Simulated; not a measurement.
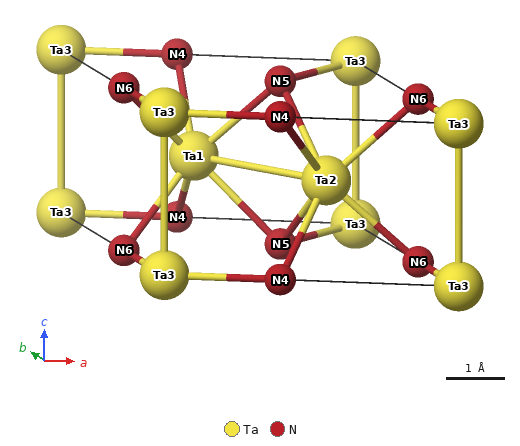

**Figure 1.** The input geometry (ball-and-stick view of the cell of the calculation, seen slightly off an axis; atoms are numbered from 1 in the order of the input). An atom can appear more than once, as a periodic image.

**Single-point calculation of TaN**

TaN (P-62m, 6 atoms in the cell), computed with DFT, PBEsol, dispersion d3bjatm, plane waves, PAW, no spin polarisation.

The structure derives from an entry of the Crystallography Open Database. Figures and captions count atoms from 1; the log counts them from 0 in places.

## The input
```yaml
crystal:
  lattice:
    - [5.1789208695, 0.0, 0.0]
    - [-2.5894604347, 4.4850770372, 0.0]
    - [0.0, 0.0, 2.895997273]
  atoms:
    - { symbol: Ta, position: [0.3333333333, 0.6666666667, 0.5] }
    - { symbol: Ta, position: [0.6666666667, 0.3333333333, 0.5] }
    - { symbol: Ta, position: [0.0, 0.0, 0.0] }
    - { symbol: "N", position: [0.3933709412, 0.0, 0.0] }
    - { symbol: "N", position: [0.6066290588, 0.6066290588, 0.0] }
    - { symbol: "N", position: [0.0, 0.3933709412, 0.0] }
basis:
  ecutwfc: 420
  ecutrho_ratio: 9
kpoints:
  mp_grid: { grid: [12, 12, 12] }
hamiltonian:
  xc: pbesol
  dispersion: d3bjatm
scf:
  occupations: { method: gaussian, width: 0.15 }
output:
  forces: true
  eigenvalues: true
  stress: true
```

Launched with:
```bash
dft run input.yaml --threads 2 --pin off --max-ram 5120MiB --backend cpu --events-out ev --progress --plain --runs-dir out
```

## Output
```
Engine: dft, x86_64-unknown-linux-gnu
Pseudopotentials: kind: paw
Pseudopotential: Ta, paw, valence charge 13, recommended cutoff 420 eV (normal), Ta.paw
Pseudopotential: N, paw, valence charge 5, recommended cutoff 420 eV (normal), N.paw
Functional definition: PBEsol
  exchange = pbesol_x
  correlation = pbesol_c
Crystal: 6 atoms, lattice volume = 67.268 Å³
Basis set: ecut = 420 eV, 1287 PW (Γ), exchange–correlation on 108×108×60 points (8 copies of the dense FFT grid, shifted against one another)
Bands: 33, of which v1, the nominal top of the filled ones, is band 27 counted from 1 (26 counted from 0)
Symmetry: 12 space group operations
Space group: P-62m (ITA 189), of the structure as read, at distance tolerance 4.1e-5 Å
k-points: 133 of 1728 (time reversal used)
Non-local potential: Ta, projectors of the file, l = 0: 3, l = 1: 2, l = 2: 2, l = 3: 1
Non-local potential: N, projectors of the file, l = 0: 2, l = 1: 2, l = 2: 1
PAW form: soft (Blöchl's): semilocal exchange-correlation on the pseudo side does not see the compensation charge
PAW frozen core: Ta, regenerated for the run's functional, and the local potential with it (the file was generated under x = pbe(κ = 0.804, μ = 0.2195149727645171), c = pbe(β = 0.06672455060314922))
PAW frozen core: N, regenerated for the run's functional, and the local potential with it (the file was generated under x = pbe(κ = 0.804, μ = 0.2195149727645171), c = pbe(β = 0.06672455060314922))
PAW one-centre angular grid: Ta, 590 points (default); XC on 64 Gauss nodes
PAW one-centre angular grid: N, 110 points (default); XC on 64 Gauss nodes
Initial density: superposition of atomic densities (neutral atoms: chi_scale 0, normalization atom), corrected by the library's trained network
Initial wavefunctions: pseudopotential atomic-orbital guess
Functional: x = pbesol(κ = 0.804, μ = 0.12345679012345678), c = pbesol(β = 0.046)
SCF iter   1: F=—  HF=-30565.383183 eV  |F-HF|=—  |Δ(HF+E_count)|=         —  Δρ=1.21e-2  dr2=8.66e-2  ethr=1.77e-3  ⟨swp⟩=5.2  Hψ=17791  notcnv=0
preconditioner: auto → Kerker (q_TF=auto, 2.630 Å⁻¹)  [metal: Δε(μ)=0.060 eV  Ē_g=9.564 eV  σ=0.150 eV  W_gap=0.22  n_scr=26 (ndim 8)  ℏωp=24.8 eV  f_vac=0.000  D(μ)=0.55/eV (n_scr^D=0)]
SCF iter   2: F=—  HF=-30565.367079 eV  |F-HF|=—  |Δ(HF+E_count)|=   1.61e-2  Δρ=4.96e-3  dr2=1.29e-2  ethr=1.60e-4  ⟨swp⟩=2.3  Hψ=6751  notcnv=0
SCF iter   3: F=—  HF=-30565.365162 eV  |F-HF|=—  |Δ(HF+E_count)|=   1.92e-3  Δρ=2.19e-3  dr2=2.93e-3  ethr=2.38e-5  ⟨swp⟩=1.4  Hψ=4883  notcnv=0
SCF iter   4: F=—  HF=-30565.364490 eV  |F-HF|=—  |Δ(HF+E_count)|=   6.72e-4  Δρ=3.82e-4  dr2=6.55e-5  ethr=5.42e-6  ⟨swp⟩=2.0  Hψ=5998  notcnv=0
SCF iter   5: F=—  HF=-30565.364493 eV  |F-HF|=—  |Δ(HF+E_count)|=   2.68e-6  Δρ=6.48e-5  dr2=2.45e-6  ethr=1.21e-7  ⟨swp⟩=2.2  Hψ=6328  notcnv=0
SCF iter   6: F=—  HF=-30565.364492 eV  |F-HF|=—  |Δ(HF+E_count)|=   2.18e-7  Δρ=1.67e-5  dr2=1.96e-7  ethr=4.53e-9  ⟨swp⟩=2.5  Hψ=6953  notcnv=0
SCF iter   7: F=-30565.364492 eV  HF=-30565.364492 eV  |F-HF|=2.08e-9  |Δ(HF+E_count)|=   1.86e-8  Δρ=3.12e-6  dr2=5.52e-9  ethr=1.85e-10  ⟨swp⟩=9.0  Hψ=17480  notcnv=0
SCF 1 converged in 7 iterations: F = -30565.364492 eV  dr2 = 5.52e-9
  greatest PAW one-centre occupation: 1.000 electrons in one spin orbital (limit 2), on the Ta atom at site 2 (counted from 0), in its partial waves of l = 0
SCF converged after 7 iterations
Free energy (F): -30565.364492 eV
Harris-Foulkes:  -30565.364492 eV  (|F-HF|=2.08e-9)
Internal energy: -30565.358544 eV  (E = F + TS)
E sigma→0 (E₀):  -30565.361518 eV
Entropy (-TS):   -0.005948 eV (-0.991 meV/atom)
Fermi energy:    19.894750 eV
--- Per-component energies (eV) ---
  E_band       = -212.396063
  E_kinetic    = 1498.834606
  E_local      = -2013.188581  (includes V_loc(G=0)·N_el)
  E_nonlocal   = 189.034473
  E_hartree    = 681.516051
  E_xc         = -833.349221
  E_vxc        = -844.526125  (∫ρ·V_xc dr)
  E_paw        = -25186.738599  (= ΣΔE_a)
  E_vpaw       = -405.582962  (= ΣTr[D̂ρ^β])
  E_aug_tail   = -0.000007  (compensation charges beyond the density's cutoff)
  E_ewald      = -4899.818683
  E_disp       = -2.373819  (pairwise vdW)
  E_core_change = 0.725236  (= ΣΔE_core)
  E_smearing   = -0.005948  (= −TS)
  E_closure    = 0.000000  (closes the sum)
  Σ components = -30565.364492   (vs F -30565.364492, Δ=0.00e0)
--- Forces (eV/Å), atoms counted from 1 ---
  atom   1  Ta    -0.00000000    -0.00000000     0.00000000
  atom   2  Ta     0.00000000     0.00000000     0.00000000
  atom   3  Ta    -0.00000000    -0.00000000     0.00000000
  atom   4  N     -0.00120417     0.00000000     0.00000000
  atom   5  N      0.00060209     0.00104284     0.00000000
  atom   6  N      0.00060209    -0.00104284     0.00000000
  max |Σ_I F_I| component: 3.49e-16 eV/Å
--- Stress (GPa, compression-positive) ---
       -5.032231      -0.000000      -0.000000
       -0.000000      -5.032231       0.000000
       -0.000000       0.000000      -5.075385
  P = ⅓ Tr σ = -5.0466 GPa (-50.466 kbar)
--- Band table (eV; the first three rows and the last of 133) ---
  k-point 0: bands = ["-49.4536", "-49.4059", "-48.8268", "-16.3064", "-16.3064", "-15.9426", "-15.9426", "-15.7518", "-15.6374", "-15.5050", "-15.5050", "-14.8519", "1.4318", "4.2294", "4.2294", "10.3226", "13.1850", "13.1850", "13.2702", "14.0107", "14.0107", "14.7516", "14.7516", "15.5474", "16.4873", "17.8718", "18.8863", "18.8863", "20.4151", "20.4151", "21.6649", "21.7779", "21.7779"]
  k-point 1: bands = ["-49.4503", "-49.4028", "-48.8240", "-16.2958", "-16.2958", "-15.9314", "-15.9314", "-15.8169", "-15.6954", "-15.5044", "-15.5044", "-14.9013", "1.5691", "4.1897", "4.1897", "10.5620", "13.0578", "13.0578", "13.3930", "13.9400", "13.9400", "14.7311", "14.7311", "15.1408", "16.7403", "18.2257", "18.5474", "18.5474", "20.8395", "20.8395", "21.7808", "21.8309", "21.8309"]
  k-point 2: bands = ["-49.4414", "-49.3942", "-48.8164", "-16.2669", "-16.2669", "-15.9911", "-15.9001", "-15.9001", "-15.8510", "-15.5033", "-15.5033", "-15.0346", "1.9530", "4.0783", "4.0783", "11.2352", "12.7046", "12.7046", "13.4998", "13.8713", "13.8713", "14.4799", "14.5595", "14.5595", "17.4877", "18.1391", "18.1391", "19.0487", "21.2835", "21.2835", "21.8184", "21.8184", "22.1225"]
  k-point 132: bands = ["-49.3818", "-49.3818", "-48.7850", "-16.5719", "-16.5719", "-16.2155", "-15.9497", "-15.9497", "-15.7004", "-15.5270", "-15.5028", "-15.5028", "3.2472", "3.9713", "3.9713", "11.5939", "11.5939", "12.4312", "12.4312", "12.7891", "12.9390", "13.1533", "15.7801", "15.7801", "17.2220", "17.2220", "18.1097", "22.3730", "22.3730", "22.4222", "22.4671", "22.4671", "23.6327"]
```

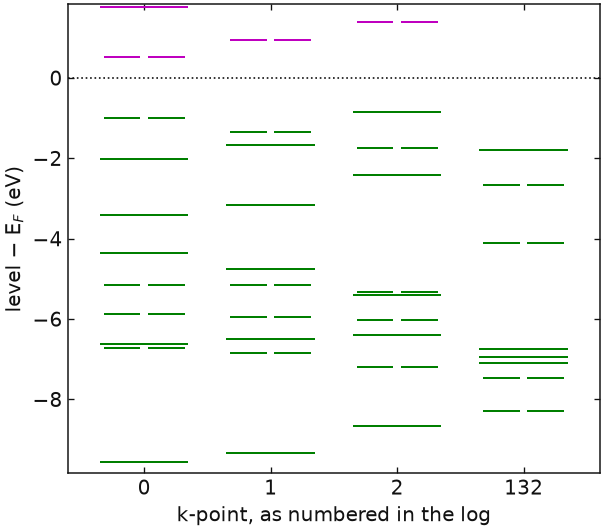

**Figure 2.** Kohn–Sham levels near the Fermi level (dotted) at the few k-points that the log prints; levels within 0.02 eV of each other stand side by side. The system is metallic on the full mesh.

## Key numbers

- outcome: converged
- space group (tolerance 0.01 Å): P-62m (189)
- electrons treated: 54
- free energy: −30565.3645 eV
- Fermi energy: 19.895 eV
- gap on the k-point mesh: none (metallic)
- pressure: −5.05 GPa
- largest force (length of the vector): 0.001 eV/Å
- hardware: 2 threads of Intel Xeon @ 2.50GHz (Skylake/Cascade Lake), 32 GiB of memory available, shared host
- wall time: 11 s (CPU time 23 s)
- peak memory: 0.58 GiB

## Notes

Settings chosen away from the usual ones: hamiltonian.dispersion set to d3bjatm; basis.ecutrho_ratio set to 9. Spin–orbit coupling is left out, which matters for Ta. The cell is under a tension of 5.0 GPa at this level, so it is not at its equilibrium volume.
